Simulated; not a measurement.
## Single-point calculation, with input and output: LaGePt

System: LaGePt (I4₁md, 6 atoms in the cell).
Method: DFT r2SCAN, scalar-relativistic, plane waves, PAW, no spin polarisation.

The structure derives from a Materials Project entry. Figures and captions count atoms from 1; the log counts them from 0 in places.

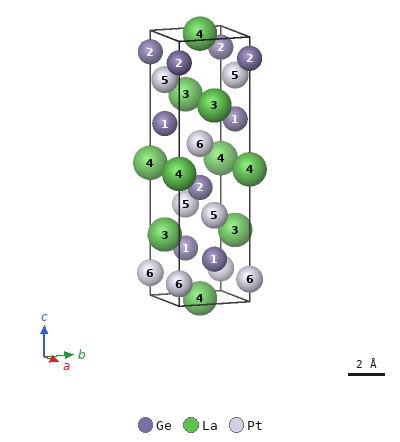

*The structure as given in the input (spheres-only view of the cell 2 times as large as that of the calculation, set on its symmetry axes, seen slightly off an axis; atoms are numbered from 1 in the order of the input). An atom can appear more than once, as a periodic image.*

### The input
```yaml
crystal:
  lattice:
    - [-2.14682922, 2.14682922, 7.56638382]
    - [2.14682922, -2.14682922, 7.56638382]
    - [2.14682922, 2.14682922, -7.56638382]
  atoms:
    - { symbol: Ge, position: [0.66914145, 0.16914145, 0.5] }
    - { symbol: Ge, position: [0.91914145, 0.91914145, 0.0] }
    - { symbol: La, position: [0.24988497, 0.74988497, 0.5] }
    - { symbol: La, position: [0.49988497, 0.49988497, 0.0] }
    - { symbol: Pt, position: [0.83497258, 0.33497258, 0.5] }
    - { symbol: Pt, position: [0.08497258, 0.08497258, 0.0] }
basis:
  ecutwfc: 500
kpoints:
  mp_grid: { grid: [6, 6, 6] }
hamiltonian:
  xc: r2scan
scf:
  occupations: { method: gaussian, width: 0.1 }
output:
  forces: true
  stress: true
  eigenvalues: true
```

Run on 8 threads of Intel Xeon (Granite Rapids), 32 GiB of memory available, shared host.

Command:
```bash
dft run input.yaml --threads 8 --pin off --max-ram 14336MiB --backend cpu --events-out ev --progress --plain --runs-dir out
```

### The program's output
```
basis.fft_grid_basis auto: the FFT boxes are laid along the combinations [[1, 0, 1], [0, 1, 1], [0, 0, 1]] of the cell's own vectors, 4.294, 4.294 and 8.153 Å long. The dense box has 32×32×60 points. Along the cell's own vectors, as sized, it would have 60×60×60, 3.52 times as many. Of the 8 symmetry operations that the crystal satisfies within crystal.symmetry.tolerance (time reversal apart; of a slab, those that keep its plane) the dense box along the cell's own vectors carries 8, and the one as laid loses 6 of those. basis.fft_grid_basis: typed keeps the cell's own vectors: state it where this run's energies or levels are differenced outside the engine with another run's, or held beside a run that keeps those vectors.
Engine: dft, x86_64-unknown-linux-gnu
Pseudopotentials: kind: paw
Pseudopotential: Ge, paw, valence charge 14, recommended cutoff 500 eV (meta_gga), Ge.paw
Pseudopotential: La, paw, valence charge 11, recommended cutoff 500 eV (meta_gga), La.paw
Pseudopotential: Pt, paw, valence charge 18, recommended cutoff 500 eV (meta_gga), Pt.paw
Functional definition: r2SCAN
  parameter k0 = 0.174
  parameter k1 = 0.065
  parameter a1 = 4.9479
  exchange = r2scan_x(k0 = k0, k1 = k1, a1 = a1)
  correlation = r2scan_c
Crystal: 6 atoms, lattice volume = 139.490 Å³
Basis set: ecut = 500 eV, 3547 PW (Γ), FFT grids on a1+a3, a2+a3, a3, exchange–correlation on 128×128×240 points (64 copies of the dense FFT grid, shifted against one another)
Bands: 52, of which v1, the nominal top of the filled ones, is band 43 counted from 1 (42 counted from 0)
Symmetry: 8 space group operations
Space group: I41md (ITA 109), of the structure as read, at distance tolerance 5.2e-5 Å
k-points: 30 of 216 (time reversal used)
Non-local potential: Ge, projectors of the file, l = 0: 2, l = 1: 2, l = 2: 3, l = 3: 1
Non-local potential: La, projectors of the file, l = 0: 3, l = 1: 2, l = 2: 2, l = 3: 3
Non-local potential: Pt, projectors of the file, l = 0: 3, l = 1: 2, l = 2: 2, l = 3: 1
PAW form: soft (Blöchl's): semilocal exchange-correlation on the pseudo side does not see the compensation charge
PAW frozen core: Ge, regenerated for the run's functional (the file was generated under x = pbe(κ = 0.804, μ = 0.2195149727645171), c = pbe(β = 0.06672455060314922))
PAW frozen core: La, regenerated for the run's functional (the file was generated under x = pbe(κ = 0.804, μ = 0.2195149727645171), c = pbe(β = 0.06672455060314922))
PAW frozen core: Pt, regenerated for the run's functional (the file was generated under x = pbe(κ = 0.804, μ = 0.2195149727645171), c = pbe(β = 0.06672455060314922))
PAW one-centre angular grid: Ge, 590 points (default); XC on 160 Gauss nodes
PAW one-centre angular grid: La, 974 points (default); XC on 160 Gauss nodes
PAW one-centre angular grid: Pt, 590 points (default); XC on 160 Gauss nodes
Initial density: superposition of atomic densities (neutral atoms: chi_scale 0, normalization atom), corrected by the library's trained network
Initial wavefunctions: pseudopotential atomic-orbital guess
Functional: x = r2scan, c = r2scan; τ floored in thin density (d = 2e-4 eV/Å³)
SCF iter   1: F=—  HF=-46216.015780 eV  |F-HF|=—  |Δ(HF+E_count)|=         —  Δρ=1.53e-2  dr2=7.04e-1  dr2_τ=7.44e-2  ethr=1.77e-3  ⟨swp⟩=6.6  Hψ=5552  notcnv=0  defer=2
preconditioner: auto → Kerker (q_TF=auto, 2.517 Å⁻¹)  [metal: Δε(μ)=0.020 eV  Ē_g=14.819 eV  σ=0.100 eV  W_gap=0.11  n_scr=34 (ndim 8)  ℏωp=25.5 eV  f_vac=0.000  D(μ)=2.69/eV (n_scr^D=12)]
SCF iter   2: F=—  HF=-46216.016120 eV  |F-HF|=—  |Δ(HF+E_count)|=   3.40e-4  Δρ=5.62e-3  dr2=1.13e-1  dr2_τ=1.57e-2  ethr=8.19e-4  ⟨swp⟩=4.0  Hψ=2566  notcnv=0  defer=98
SCF iter   3: F=—  HF=-46216.004760 eV  |F-HF|=—  |Δ(HF+E_count)|=   1.14e-2  Δρ=2.80e-3  dr2=2.66e-2  dr2_τ=3.89e-4  ethr=1.31e-4  ⟨swp⟩=3.5  Hψ=2229  notcnv=0  defer=98
SCF iter   4: F=—  HF=-46216.000536 eV  |F-HF|=—  |Δ(HF+E_count)|=   4.22e-3  Δρ=6.89e-4  dr2=1.38e-3  dr2_τ=4.27e-5  ethr=3.10e-5  ⟨swp⟩=2.9  Hψ=2515  notcnv=0  defer=98
SCF iter   5: F=—  HF=-46216.000544 eV  |F-HF|=—  |Δ(HF+E_count)|=   7.83e-6  Δρ=3.38e-4  dr2=2.06e-4  dr2_τ=6.31e-6  ethr=1.60e-6  ⟨swp⟩=2.3  Hψ=2566  notcnv=0  defer=98
SCF iter   6: F=—  HF=-46216.000480 eV  |F-HF|=—  |Δ(HF+E_count)|=   6.40e-5  Δρ=1.41e-4  dr2=4.65e-5  dr2_τ=9.56e-7  ethr=2.40e-7  ⟨swp⟩=2.2  Hψ=2672  notcnv=0  defer=98
SCF iter   7: F=—  HF=-46216.000480 eV  |F-HF|=—  |Δ(HF+E_count)|=   3.34e-7  Δρ=4.85e-5  dr2=5.93e-6  dr2_τ=2.79e-7  ethr=5.40e-8  ⟨swp⟩=2.0  Hψ=2483  notcnv=0  defer=98
SCF iter   8: F=—  HF=-46216.000481 eV  |F-HF|=—  |Δ(HF+E_count)|=   8.35e-7  Δρ=1.73e-5  dr2=5.71e-7  dr2_τ=7.86e-8  ethr=6.90e-9  ⟨swp⟩=2.1  Hψ=2337  notcnv=0  defer=98
SCF iter   9: F=-46216.000481 eV  HF=-46216.000481 eV  |F-HF|=1.46e-9  |Δ(HF+E_count)|=   1.05e-8  Δρ=3.57e-6  dr2=2.78e-8  dr2_τ=7.91e-10  ethr=1.16e-10  ⟨swp⟩=14.2  Hψ=8605  notcnv=0
SCF 1 converged in 9 iterations: F = -46216.000481 eV  dr2 = 2.78e-8
  greatest PAW one-centre occupation: 1.000 electrons in one spin orbital (limit 2), on the Pt atom at site 5 (counted from 0), in its partial waves of l = 0
SCF converged after 9 iterations
Free energy (F): -46216.000481 eV
Harris-Foulkes:  -46216.000481 eV  (|F-HF|=1.46e-9)
Internal energy: -46215.986942 eV  (E = F + TS)
E sigma→0 (E₀):  -46215.993711 eV
Entropy (-TS):   -0.013540 eV (-2.257 meV/atom)
Fermi energy:    13.711467 eV
--- Per-component energies (eV) ---
  E_band       = -836.198180
  E_kinetic    = 1884.147665
  E_local      = -10213.890128  (includes V_loc(G=0)·N_el)
  E_nonlocal   = 1430.684748
  E_hartree    = 4253.792194
  E_xc         = -905.642608
  E_vxc        = -1136.974580  (∫ρ·V_xc dr)
  E_paw        = -33904.828268  (= ΣΔE_a)
  E_vpaw       = -1376.054890  (= ΣTr[D̂ρ^β])
  E_aug_tail   = 0.000344  (compensation charges beyond the density's cutoff)
  E_vtau       = 68.302215  (kinetic-family band-sum trace: ∫τ·v_τ [+ j·A + Jᵃ·Aᵃ] dr)
  E_ewald      = -8757.753394
  E_core_change = -2.497496  (= ΣΔE_core)
  E_smearing   = -0.013540  (= −TS)
  E_closure    = -0.000000  (closes the sum)
  Σ components = -46216.000481   (vs F -46216.000481, Δ=0.00e0)
--- Forces (eV/Å), atoms counted from 1 ---
  atom   1  Ge     0.00000000    -0.00000000     0.03733146
  atom   2  Ge    -0.00000000    -0.00000000     0.03733146
  atom   3  La    -0.00000000     0.00000000    -0.02929730
  atom   4  La    -0.00000000    -0.00000000    -0.02929730
  atom   5  Pt    -0.00000000    -0.00000000    -0.00802316
  atom   6  Pt     0.00000000    -0.00000000    -0.00802316
  max |Σ_I F_I| component: 2.20e-5 eV/Å
--- Stress (GPa, compression-positive) ---
       -0.870993       0.000000       0.000000
        0.000000      -0.870993      -0.000000
        0.000000       0.000000      -1.075098
  P = ⅓ Tr σ = -0.9390 GPa (-9.390 kbar)
--- Band table (eV; the first three rows and the last of 30) ---
  k-point 0: bands = ["-86.7690", "-86.7690", "-40.4463", "-40.4459", "-40.4459", "-40.4448", "-40.2967", "-40.2967", "-20.1407", "-20.1148", "-10.9060", "-10.9037", "-10.8945", "-10.8938", "-10.8911", "-10.8898", "-10.8898", "-10.8863", "-10.8863", "-10.8833", "-3.7158", "-3.3515", "-3.3515", "-3.3244", "-3.3041", "-3.3041", "3.3082", "4.7899", "8.2579", "8.6914", "9.3265", "9.3265", "9.7748", "9.9316", "10.2180", "10.2180", "10.2464", "10.4272", "10.7323", "13.3054", "13.3054", "14.0262", "14.0870", "14.0870", "14.2265", "14.6634", "15.9214", "15.9269", "15.9269", "16.0502", "16.0610", "16.1617"]
  k-point 1: bands = ["-86.7690", "-86.7690", "-40.4464", "-40.4462", "-40.4459", "-40.4448", "-40.2969", "-40.2969", "-20.1309", "-20.1096", "-10.9046", "-10.9025", "-10.8952", "-10.8945", "-10.8907", "-10.8907", "-10.8893", "-10.8878", "-10.8877", "-10.8831", "-3.6566", "-3.4447", "-3.4126", "-3.3949", "-3.3694", "-3.3122", "3.7583", "4.8148", "8.4673", "8.8722", "9.0662", "9.5232", "9.8066", "9.8414", "10.1715", "10.2530", "10.4135", "10.4417", "10.8044", "12.3300", "12.6206", "13.2391", "13.6873", "14.1805", "15.1297", "15.3476", "15.6265", "15.8359", "15.9162", "15.9857", "16.0970", "16.1613"]
  k-point 2: bands = ["-86.7690", "-86.7690", "-40.4469", "-40.4468", "-40.4456", "-40.4449", "-40.2973", "-40.2973", "-20.1118", "-20.1007", "-10.9016", "-10.9002", "-10.8953", "-10.8949", "-10.8927", "-10.8919", "-10.8904", "-10.8903", "-10.8878", "-10.8838", "-3.5690", "-3.5668", "-3.5144", "-3.5128", "-3.4520", "-3.3371", "4.3620", "4.8056", "8.3386", "9.0220", "9.4234", "9.5428", "9.7946", "10.1098", "10.1861", "10.4153", "10.5853", "10.7869", "11.0831", "11.5670", "11.9745", "12.5211", "13.2249", "13.2520", "14.5273", "14.6163", "15.8991", "15.9277", "15.9836", "16.0625", "16.1087", "16.1446"]
  k-point 29: bands = ["-86.7690", "-86.7690", "-40.4459", "-40.4459", "-40.4455", "-40.4455", "-40.2967", "-40.2967", "-20.1277", "-20.1277", "-10.9053", "-10.9053", "-10.8941", "-10.8941", "-10.8894", "-10.8894", "-10.8867", "-10.8867", "-10.8867", "-10.8867", "-3.5290", "-3.5290", "-3.3633", "-3.3633", "-3.2918", "-3.2918", "3.9734", "3.9734", "8.5231", "8.5231", "9.2181", "9.2181", "9.9071", "9.9071", "10.3346", "10.3346", "10.3699", "10.3699", "11.8803", "11.8803", "13.2637", "13.2637", "14.1413", "14.1413", "14.6711", "14.6711", "15.9428", "15.9428", "16.0568", "16.0568", "16.0875", "16.0875"]
```

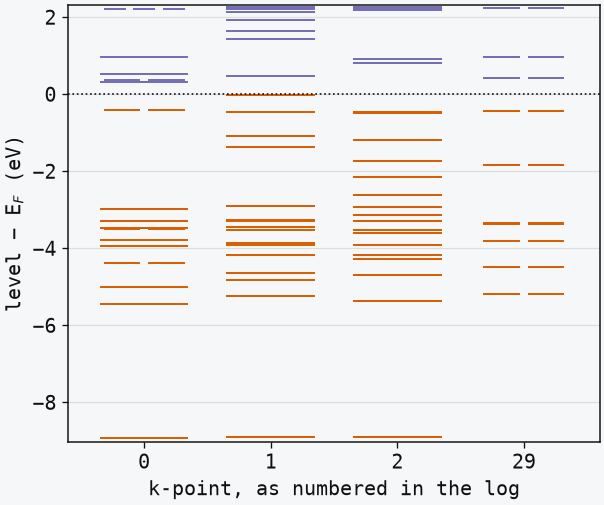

*Kohn–Sham levels near the Fermi level (dotted) at the few k-points that the log prints; levels within 0.02 eV of each other stand side by side.*

The system is metallic on the full mesh.

### Results in brief

| quantity | value |
| --- | --- |
| outcome | converged |
| space group (tolerance 0.01 Å) | I4₁md (109) |
| electrons treated | 86 |
| free energy | −46216.0005 eV |
| Fermi energy | 13.711 eV |
| gap on the k-point mesh | none (metallic) |
| pressure | −0.94 GPa |
| largest force (length of the vector) | 0.037 eV/Å |
| wall time | 3.5 s (CPU time 25 s) |
| peak memory | 0.99 GiB |

### Remarks

Spin–orbit coupling is left out, which matters for Pt.
